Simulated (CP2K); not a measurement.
# Energy of Y along an even scaling of the cell

System: Y (P6₃/mmc, 2 atoms in the cell).
Method: Kohn-Sham DFT of a periodic cell, PBE, GTH-PBE with UZH-TZVP basis, no spin polarisation (CP2K 2026.2).

The 6 runs differ only in the geometry, by an even scaling of the cell at fixed fractional positions. The structure derives from an entry of the Crystallography Open Database.

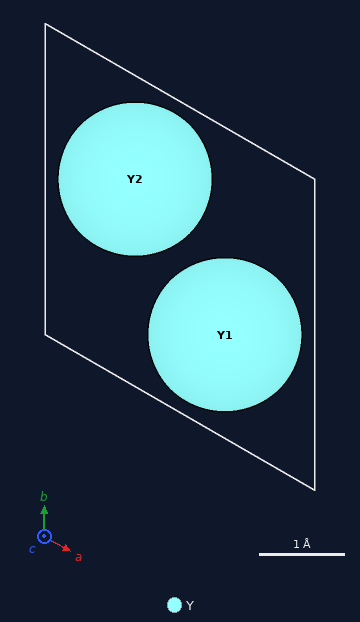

Figure 1. The structure of run 4 (spheres-only view of the cell of the calculation, along the c axis; atoms are numbered from 1 in the order of the input). An atom can appear more than once, as a periodic image.

**Input of run 4**
```
&GLOBAL
  PROJECT y_eos
  RUN_TYPE ENERGY_FORCE
  PRINT_LEVEL LOW
&END GLOBAL
&FORCE_EVAL
  METHOD QS
  STRESS_TENSOR ANALYTICAL
  &DFT
    BASIS_SET_FILE_NAME BASIS_MOLOPT_UZH
    POTENTIAL_FILE_NAME POTENTIAL_UZH
    WFN_RESTART_FILE_NAME previous-RESTART.kp
    &MGRID
      CUTOFF 450
      REL_CUTOFF 60
      NGRIDS 4
    &END MGRID
    &QS
      METHOD GPW
      EPS_DEFAULT 1.0E-10
    &END QS
    &KPOINTS
      SCHEME MONKHORST-PACK 8 8 5
      GAMMA_CENTERED T
      SYMMETRY T
      SYMMETRY_BACKEND SPGLIB
    &END KPOINTS
    &SCF
      SCF_GUESS RESTART
      EPS_SCF 1.0E-6
      MAX_SCF 100
      ADDED_MOS 16
      CHOLESKY OFF
      EPS_EIGVAL 1.0E-7
      &DIAGONALIZATION ON
        ALGORITHM STANDARD
      &END DIAGONALIZATION
      &MIXING ON
        METHOD BROYDEN_MIXING
        ALPHA 0.4
        BETA 1.5
        NBUFFER 8
      &END MIXING
      &SMEAR ON
        METHOD FERMI_DIRAC
        ELECTRONIC_TEMPERATURE [K] 580.226
      &END SMEAR
    &END SCF
    &XC
      &XC_FUNCTIONAL
        &GGA_X_PBE
        &END GGA_X_PBE
        &GGA_C_PBE
        &END GGA_C_PBE
      &END XC_FUNCTIONAL
    &END XC
    &PRINT
      &KPOINTS ON
      &END KPOINTS
      &MULLIKEN ON
      &END MULLIKEN
      &MO ON
        ENERGIES T
        OCCUPATION_NUMBERS T
        &EACH
          QS_SCF 0
        &END EACH
        ADD_LAST NUMERIC
      &END MO
    &END PRINT
  &END DFT
  &SUBSYS
    &CELL
      ABC 3.6715556708 3.6715556709 5.7685520994
      ALPHA_BETA_GAMMA 90.0000000000 90.0000000000 119.9999999994
      PERIODIC XYZ
    &END CELL
    &COORD
      SCALED
      Y   0.6666666667 0.3333333333 0.7500000000
      Y   0.3333333333 0.6666666667 0.2500000000
    &END COORD
    &KIND Y
      BASIS_SET TZVP-MOLOPT-PBE-GTH-q11
      POTENTIAL GTH-PBE-q11
    &END KIND
    &PRINT
      &ATOMIC_COORDINATES ON
      &END ATOMIC_COORDINATES
      &CELL ON
      &END CELL
      &SYMMETRY ON
      &END SYMMETRY
    &END PRINT
  &END SUBSYS
  &PRINT
    &FORCES ON
    &END FORCES
    &STRESS_TENSOR ON
    &END STRESS_TENSOR
  &END PRINT
&END FORCE_EVAL
```

Command:
```bash
OMP_NUM_THREADS=1 cp2k.psmp -i y_eos.inp -o y_eos.out
```

Lattice vectors (Å) and fractional positions of run 4:
```
   3.671556    0.000000    0.000000
  -1.835778    3.179660    0.000000
   0.000000    0.000000    5.768552
Y   0.666667  0.333333  0.750000
Y   0.333333  0.666667  0.250000
```

Run 2 has the same physical settings and fractional positions; its lattice vectors (Å) are:
```
   3.598105    0.000000    0.000000
  -1.799052    3.116050    0.000000
   0.000000    0.000000    5.653150
```

**Results, with one run withheld**

```tsv
run	volume per atom (Å³)	free energy per atom, from the lowest run given (meV)	pressure (GPa)
1	31.031	13.56	2.60
2	31.691	?	?
3	32.351	0.00	0.74
4	33.672	0.67	−0.86
5	34.332	5.71	−1.57
6	34.992	13.56	−2.23
```

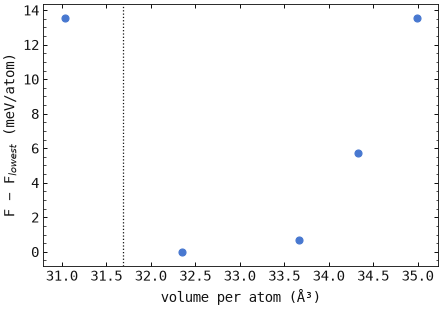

Figure 2. Free energy per atom of the runs given; the dotted line marks run 2.

What should run 2 give?

A cubic polynomial in V^(−2/3) (the Birch–Murnaghan form), fitted to the 5 runs given, misses them by under 0.01 meV per atom. With x = V^(−2/3) − 0.09676 Å⁻², it reads F = −1.0198 − 1113.4 x + 9.9148e+05 x² − 5.9497e+06 x³ (meV per atom). At run 2 it gives 4.86 meV per atom, and the run itself gives 4.87. The slope of the fit gives a pressure −dF/dV of 1.63 GPa there, and the run prints 1.64 GPa. The fit has its minimum at 32.936 Å³ per atom, where V d²F/dV² gives 40.2 GPa. Cell shape and fractional positions are held, so this is the stiffness under even scaling; the relaxed bulk modulus wasn't computed.

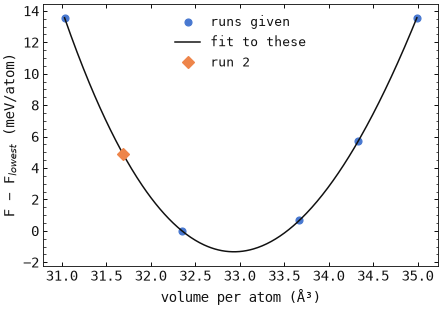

Figure 3. The fit and the withheld run.

**Some lines of the output (run 2)**
```
[...]
 CELL| Volume [angstrom^3]:                                            63.382410
 CELL_REF| Volume [angstrom^3]:                                        63.382410
                        Smear method:                                FERMI_DIRAC
  Step     Update method      Time    Convergence         Total energy    Change
  Fermi energy:                                                 0.29502754992514
  Total energy:                                               -76.36608459147040
  Total energy (extrapolated to T->0):                        -76.36536041002282
 MO| E(Fermi):            0.295028 a.u.          8.028108 eV
```

Cost: 6 timed runs behind this (PBE single point; inputs of 2 atoms) took 61 to 79 s of wall time each (median 69 s), on one thread of Arm Neoverse V1. The hosts were shared with other jobs, which can slow a run.
